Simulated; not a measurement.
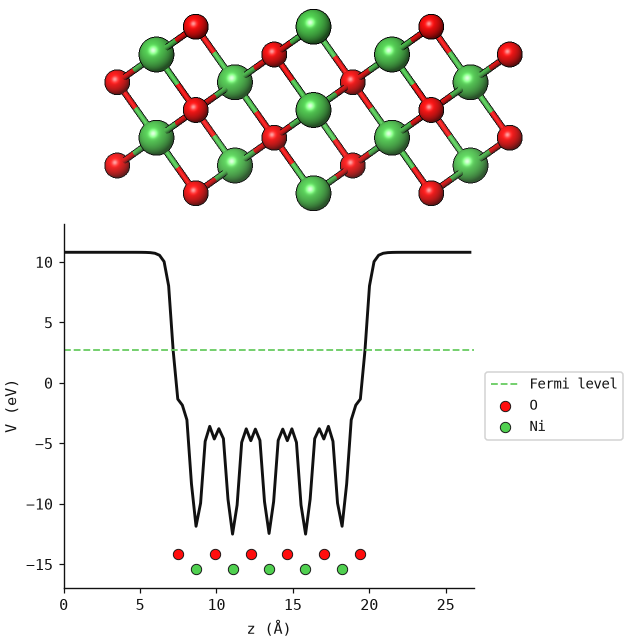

Plane-averaged electrostatic potential energy of an electron across the slab; circles at the bottom mark the heights of the atoms. The structure is drawn too.

Structure: a (111) slab cut from NiO (Fm-3m), unrelaxed, of composition Ni₅O₆ (not the bulk's), ended by O planes, 11 atoms in the cell; a = 2.91 Å, b = 2.91 Å, c = 26.88 Å, α = 90.00°, β = 90.00°, γ = 120.00°.

DFT PBEsol, scalar-relativistic, plane waves, PAW, spin-polarised, 12×12×1 k mesh, Gaussian smearing of 0.1 eV.

### What is the work function?

The work function is 8.07 eV, the same on both faces. The two vacuum levels agree, so the slab has no net dipole along its normal.

### How thick are slab and vacuum?

The outermost atoms are 11.9 Å apart, which leaves 15.0 Å of vacuum in a cell 26.9 Å high.

The run may have settled in a state above the lowest, so this need not be the ground state. The atoms aren't at rest in this cell (largest force 3.9 eV/Å), so the relaxed material can differ. Some starting moments didn't survive the run.

Time and hardware: a run of the PBEsol single point behind this (11 atoms in its input) took 3.8 min (wall time) on one thread of Intel Xeon at 2.5 GHz (Skylake/Cascade Lake), with a peak memory of 0.76 GiB. The host was shared, so the time is rough. The program was a development build.
